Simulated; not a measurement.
# Cl_O in SrO (Fm-3m): charge-transition levels and formation energies

Aim: at which Fermi levels does Cl_O in SrO (Fm-3m) change its charge? The model is a cell of 54 host atoms with 1 O taken out and 1 Cl put in.

Program: an electronic-structure code. Level of theory: place-levels on r2SCAN runs: charge-transition levels and formation energies with image-charge correction and potential alignment at the atomic sites; PAW set soft_1. Results are calculated unless marked as measured.

## (1) Set-up

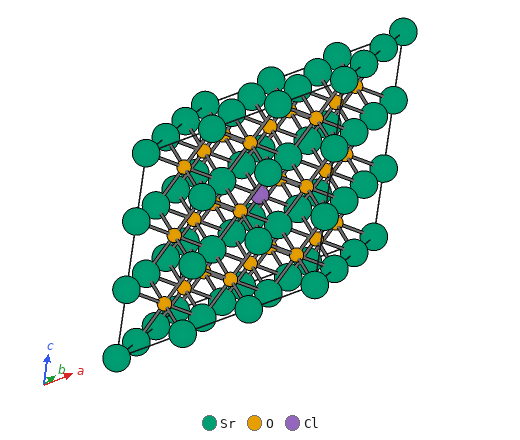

The starting structure, seen slightly off an axis (strontium teal, oxygen orange, chlorine purple). Bonds to atoms that aren't drawn are left out. Some periodic images of atoms are drawn too.

The cell holds 54 atoms: 27 Sr, 26 O and 1 Cl. Its edges and angles: a = 10.947 Å, b = 10.947 Å, c = 10.947 Å, α = 60.0°, β = 60.0°, γ = 60.0°. It derives from SrO (space group Fm-3m). Nearest the centre at fractional (0.667, 0.667, 0.333): Cl52 at 0.00 Å, Sr27 at 2.58 Å, Sr33 at 2.58 Å, Sr31 at 2.58 Å, Sr43 at 2.58 Å, Sr45 at 2.58 Å, Sr49 at 2.58 Å, O46 at 3.65 Å.

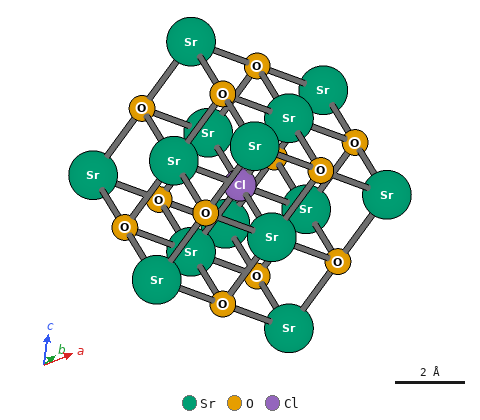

The atoms within 5 Å of the centre.

The host's dielectric constants go in as inputs: 3.86 for the electrons alone, 21.43 with the ions, computed on the host (DFPT, PBEsol, on the r2SCAN cell), and a cell off the functional's own equilibrium shifts the ionic part.

The cell's shortest repeat is 10.9 Å.

## (2) Charge states

A transition level is the Fermi level at which two charge states cost the same, so each charge needs its own total energy, at its own relaxed structure.

Random displacements of about 0.05 Å break the site symmetry at the start, so that the relaxation can reach a distorted minimum if there is one. Forces are taken at one point at (¼, ¼, ¼). The cell holds 1 electron more than the neutral one, with a uniform background that keeps it neutral on the whole.

The sampling was tested on the host first: at the k-points planned (1x1x1 shifted 0.25 0.25 0.25) its energy lies 0.003 eV an atom from the dense-mesh value, under the bound of 0.02 eV set for this test; that bounds the host's error, not the defect's.

One of the inputs; charge, spin and start change from state to state.

Input file qm1.relax/input.yaml:

```yaml
crystal:
  lattice:
    - [0.0, 7.74040792, 7.74040792]
    - [7.74040792, 0.0, 7.74040792]
    - [7.74040792, 7.74040792, 0.0]
  atoms:
    - { symbol: Sr, position: [0.16666667, 0.16666667, 0.16666667] }
    - { symbol: O, position: [0.0, 0.0, 0.0] }
[... 7 atom lines left out ...]
    - { symbol: O, position: [0.0, 0.33333333, 0.33333333] }
[... 3 atom lines left out ...]
    - { symbol: O, position: [0.0, 0.66666667, 0.0] }
[... 1 atom line left out ...]
    - { symbol: O, position: [0.0, 0.66666667, 0.33333333] }
[... 5 atom lines left out ...]
    - { symbol: O, position: [0.33333333, 0.0, 0.33333333] }
[... 4 atom lines left out ...]
    - { symbol: Sr, position: [0.5, 0.5, 0.5] }
[... 3 atom lines left out ...]
    - { symbol: Sr, position: [0.5, 0.83333333, 0.16666667] }
[... 1 atom line left out ...]
    - { symbol: Sr, position: [0.5, 0.83333333, 0.5] }
    - { symbol: O, position: [0.33333333, 0.66666667, 0.33333333] }
[... 1 atom line left out ...]
    - { symbol: O, position: [0.33333333, 0.66666667, 0.66666667] }
[... 1 atom line left out ...]
    - { symbol: O, position: [0.66666667, 0.0, 0.0] }
    - { symbol: Sr, position: [0.83333333, 0.16666667, 0.5] }
    - { symbol: O, position: [0.66666667, 0.0, 0.33333333] }
[... 2 atom lines left out ...]
    - { symbol: Sr, position: [0.83333333, 0.5, 0.16666667] }
[... 1 atom line left out ...]
    - { symbol: Sr, position: [0.83333333, 0.5, 0.5] }
    - { symbol: O, position: [0.66666667, 0.33333333, 0.33333333] }
[... 1 atom line left out ...]
    - { symbol: O, position: [0.66666667, 0.33333333, 0.66666667] }
    - { symbol: Sr, position: [0.83333333, 0.83333333, 0.16666667] }
    - { symbol: O, position: [0.66666667, 0.66666667, 0.0] }
[... 1 atom line left out ...]
    - { symbol: Cl, position: [0.66666667, 0.66666667, 0.33333333] }
[... 1 atom line left out ...]
    - { symbol: O, position: [0.66666667, 0.66666667, 0.66666667] }
  host:
    repeats: [3, 3, 3]
    atoms:
      - { symbol: Sr, position: [0.5, 0.5, 0.5] }
      - { symbol: O, position: [0.0, 0.0, 0.0] }
total_charge: -1
basis:
  ecutwfc: 500
  xc_grid: 2
hamiltonian:
  xc: r2scan
  pseudopotentials: { kind: paw, paw: { folder: soft_1 } }
kpoints:
  mp_grid: { grid: [1, 1, 1], shift: [0.25, 0.25, 0.25] }
scf:
  occupations: { method: fixed }
  max_iter: 60
output:
  forces: true
  charged_corrections:
    epsilon: 3.86
    static_epsilon: 21.43
    defect_position: [0.666667, 0.666667, 0.333333]
relax:
  f_tol: 0.02
  max_steps: 80
  random_displacement: { amplitude: 0.05, seed: 6343 }
checkpoint:
  write: "../qm1.relax.run"
  compress: false
  write_wavefunctions: true
  write_every: 100000
```

The run is started by

```console
dft run input.yaml --threads 4 --pin off --max-ram 15073MiB --backend cpu --events-out ev --progress --plain --runs-dir out
```

Defect states can disperse in a cell of this size, so the energy is taken again at a 2×2×2 shifted mesh, on the relaxed structure.

The run of this state that the levels use, under r2SCAN:

Input file qm1.point/input.yaml:

```yaml
crystal:
  checkpoint: "../qm1.relax.run"
  host: checkpoint
total_charge: -1
basis:
  ecutwfc: 500
  xc_grid: 2
hamiltonian:
  xc: r2scan
  pseudopotentials: { kind: paw, paw: { folder: soft_1 } }
kpoints:
  mp_grid: { grid: [2, 2, 2], shift: [0.5, 0.5, 0.5] }
scf:
  occupations: { method: fermi_dirac, width: 0.01 }
  max_iter: 60
output:
  forces: true
  eigenvalues: true
  charged_corrections:
    epsilon: 3.86
    static_epsilon: 21.43
    defect_position: [0.666667, 0.666667, 0.333333]
  eigenstates: { localisation: true }
  populations: true
  band_densities: [{ bands: [v1, v1] }, { bands: [c1, c1] }]
  write_density: true
  write_potential: true
  volumetric_format: npy
checkpoint:
  read: "../qm1.relax.run"
  write: "../qm1.point.run"
  compress: false
  write_wavefunctions: false
  write_every: 100000
```

Relaxations under r2SCAN at one point at (¼, ¼, ¼); times on 4 threads of Arm Neoverse V1, shared host:

| charge | moment (μB) | occupations | outcome | steps | largest displacement against the far atoms (Å) | time |
| --- | --- | --- | --- | --- | --- | --- |
| −1 | 0 | fixed | converged | 7 | 0.21 | 3 min |
| 0 | 1 | fixed | converged | 21 | 0.21 | 17 min |
| +1 | 0 | fixed | converged | 5 | 0.21 | 2 min |
| −1 | 2 | fixed | converged | 5 | 0.21 | 5.4 min |

Single points under r2SCAN at a 2×2×2 shifted mesh; times on 4 threads of Arm Neoverse V1, shared host:

```
charge  moment (μB)  occupations    outcome     time
    −1            0  fermi-dirac  converged  2.6 min
     0            1  fermi-dirac  converged  6.1 min
    +1            0  fermi-dirac  converged  2.6 min
    −1            2  fermi-dirac  converged  5.9 min
```

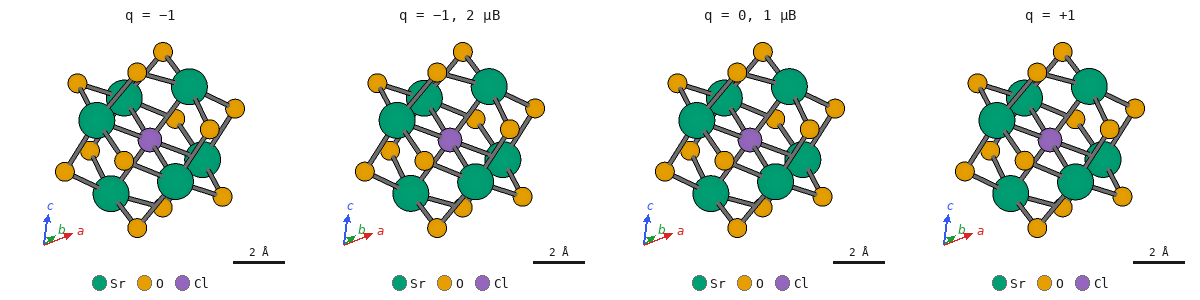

The structures near the centre after relaxation with r2SCAN, by charge.

Distances (Å) from Cl52 to the nearest atoms after relaxation with r2SCAN:

| charge | moment (μB) | 1. | 2. | 3. | 4. | 5. | 6. |
| --- | --- | --- | --- | --- | --- | --- | --- |
| −1 | 0 | Sr 2.79 | Sr 2.79 | Sr 2.79 | Sr 2.79 | Sr 2.79 | Sr 2.79 |
| −1 | 2 | Sr 2.78 | Sr 2.78 | Sr 2.78 | Sr 2.79 | Sr 2.79 | Sr 2.79 |
| 0 | 1 | Sr 2.79 | Sr 2.79 | Sr 2.79 | Sr 2.79 | Sr 2.79 | Sr 2.79 |
| +1 | 0 | Sr 2.79 | Sr 2.79 | Sr 2.79 | Sr 2.79 | Sr 2.79 | Sr 2.79 |

## (3) Placing the levels, r2SCAN

A charged cell interacts with its images and the background, and its potential has another zero than the host's. place-levels removes the first by a point-charge model, screened by the static dielectric constant since the ions have relaxed around the charge, and the second by comparing potentials at atoms far from the defect.

The host is a run of the defect-free crystal in the same cutoffs, grids and k-points, so that basis and sampling errors cancel in part in the differences. Its band edges come from a run of the primitive cell that searches the zone for them. Chemical potentials are energies per atom of O (O2 molecule) and Cl (Cl2 molecule), run with the same functional and cutoff.

Input file levels.point.yaml:

```yaml
host:
  run: host.point.run
  levels_from: { run: edges.point.run }
states: [qm1.point.run, q0_M1.point.run, qp1.point.run, qm1_M2.point.run]
geometry_from:
  qm1.point.run: qm1.relax.run
  q0_M1.point.run: q0_M1.relax.run
  qp1.point.run: qp1.relax.run
  qm1_M2.point.run: qm1_M2.relax.run
chemical_potentials:
  O:
    energy: -565.989614
    dataset: <sha256 of the dataset>
  Cl:
    energy: -1083.515636
    dataset: "<sha256 of the dataset>"
epsilon: 3.86
static_epsilon: 21.43
vertical:
  - { from: qm1.point.run, to: qm1.point_neutral.run }
  - { from: qp1.point.run, to: qp1.point_neutral.run }
  - { from: qm1_M2.point.run, to: qm1_M2.point_neutral.run }
```

The run is started by

```console
dft place-levels levels.point.yaml -- --threads 4 --pin off --max-ram 15073MiB
```

Numbers of over 12 decimals in the logs are rounded to 6 here.

The log of the run:

```text
[... repeated set-up lines and file paths are left out, and long positions are rounded to six places ...]
(+1/0) 3.837 eV above the valence edge (+3.883 eV without the band-filling correction), in the conduction band
(0/-1) 3.857 eV above the valence edge (+4.040 eV without the band-filling correction), in the conduction band
formation energy of charge +1: -0.309 eV with the Fermi level at the valence edge
formation energy of charge 0: +3.527 eV with the Fermi level at the valence edge
formation energy of charge -1: +7.384 eV with the Fermi level at the valence edge
vertical -1 to 0: no energy, since no alignment is typed
  the change from vertical[0].from (qm1.point.run) to vertical[0].to (qm1.point_neutral.run): by its potential at epsilon 3.86 it stands at 0.669 0.667 0.332, with an rms radius of about 6.6 Å (3.8 3.8 3.8 Å across the planes of the cell's vectors); [...]
vertical +1 to 0: no energy, since no alignment is typed
  the change from vertical[1].from (qp1.point.run) to vertical[1].to (qp1.point_neutral.run): by its potential at epsilon 3.86 it stands at 0.667 0.667 0.333, with an rms radius of about 6.8 Å (3.9 3.9 3.9 Å across the planes of the cell's vectors); [...]
vertical -1 to 0: no energy, since no alignment is typed
  the change from vertical[2].from (qm1_M2.point.run) to vertical[2].to (qm1_M2.point_neutral.run): by its potential at epsilon 3.86 it stands at 0.666 0.667 0.334, with an rms radius of about 5.9 Å (3.4 3.4 3.4 Å across the planes of the cell's vectors); [...]
  edges by r2scan of host.levels_from (edges.point.run), its mesh sampled to repeats of 32.84 Å (the valence edge +0.086 eV and the conduction edge -0.223 eV from those of the host's own run), gap 3.799 eV; the host is sampled to repeats of 21.89 Å
  the defect's cells are sampled to repeats of 21.89 Å, like sampling
  charge +1: -111956.2981 eV with its correction of +0.271 eV, at epsilon 21.43, aligned at sites: +0.1716 eV, mean over 21 atomic sites at or beyond 5.47 Å from the defect at [0.6667, 0.6667, 0.3333], with -0.000000 for the charge's moments and without [...]
  charge 0: +0.000 eV for its dipole among its images, +0.000 omitted
  states[1] (q0_M1.point.run): levels filled in part (TS 0.002 eV): its energy is of no whole electron's
  charge -1: -111933.3429 eV with its correction of -0.113 eV, at epsilon 21.43, aligned at sites: +0.2130 eV, mean over 21 atomic sites at or beyond 5.47 Å from the defect at [0.6667, 0.6667, 0.3333], with +0.000000 for the charge's moments and without [...]
  states[0] (qm1.point.run): levels filled in part (TS 0.003 eV): its energy is of no whole electron's
  charge -1: states[3] (qm1_M2.point.run) stands 0.347 eV higher, with a moment of 2.00 μB against 0.00
  states[3] (qm1_M2.point.run): levels filled in part (TS 0.009 eV): its energy is of no whole electron's
  of states[2] (qp1.point.run): how wide its charge is, is not read beside other atoms or cores, and a band state would take no correction. [...]
  of states[1] (q0_M1.point.run): a band-filling correction moves a carrier to the host's band edge, which changes its energy by -0.047 eV; [...]
  of states[0] (qm1.point.run): it parts from the run at its places by a charge that spreads by about 3.8 Å along one vector (1.5 Å or more is wide), by its potential at epsilon 3.86, taken for that of held ions (one typed too small widens it), where the cell [...]
  of states[3] (qm1_M2.point.run): it parts from the run at its places by a charge that spreads by about 3.4 Å along one vector (1.5 Å or more is wide), by its potential at epsilon 3.86, taken for that of held ions (one typed too small widens it), where the [...]
  vertical[0].from (qm1.point.run): levels filled in part (TS 0.003 eV): its energy is of no whole electron's
  of vertical[0].from (qm1.point.run): it parts from the run at its places by a charge that spreads by about 3.8 Å along one vector (1.5 Å or more is wide), by its potential at epsilon 3.86, taken for that of held ions (one typed too small widens it), where [...]
  of vertical[0].to (qm1.point_neutral.run): its moments are held at its close (magnetization.spin_locking), by a field of 0.084 eV a Bohr magneton, and its energy and levels are of the state that this holds: a run that lets them go can end lower; [...]
  of vertical[1].from (qp1.point.run): it parts from the run at its places by a charge that spreads by about 3.9 Å along one vector (1.5 Å or more is wide), by its potential at epsilon 3.86, taken for that of held ions (one typed too small widens it), where [...]
  vertical[1].to (qp1.point_neutral.run): levels filled in part (TS 0.003 eV): its energy is of no whole electron's
  of vertical[1].to (qp1.point_neutral.run): its moments are held at its close (magnetization.spin_locking), by a field of 0.088 eV a Bohr magneton, and its energy and levels are of the state that this holds: a run that lets them go can end lower; [...]
  vertical[2].from (qm1_M2.point.run): levels filled in part (TS 0.009 eV): its energy is of no whole electron's
  of vertical[2].from (qm1_M2.point.run): its moments are held at its close (magnetization.spin_locking), by a field of 0.290 eV a Bohr magneton, and its energy and levels are of the state that this holds: a run that lets them go can end lower; [...]
  vertical[2].to (qm1_M2.point_neutral.run): levels filled in part (TS 0.003 eV): its energy is of no whole electron's
  of vertical[2].to (qm1_M2.point_neutral.run): its moments are held at its close (magnetization.spin_locking), by a field of 0.084 eV a Bohr magneton, and its energy and levels are of the state that this holds: a run that lets them go can end lower; [...]
```

Wall time 0.54 s (4 threads of Arm Neoverse V1, shared host).

(Continued in part 2 of 2.)

[Logs are printed without paths, hosts, clocks, repeated set-up lines and the standing remarks that a program may print on its own settings, such as how far it seeks lower states.]

[Hosts, paths, dates, database ids (printed as entryN), source tags and the programs' standing remarks are cut or masked in the printed files.]

[Where a table of states has a column of steps, it counts the stored structures, which are thinned; the runs took as many ionic steps or more.]

[A defect's name tells the site on which it was built; relaxed atoms can leave that site.]

[For some hosts the program warned that the k-mesh of the response run may be too coarse for force constants and the static dielectric constant; such warnings are not shown here.]
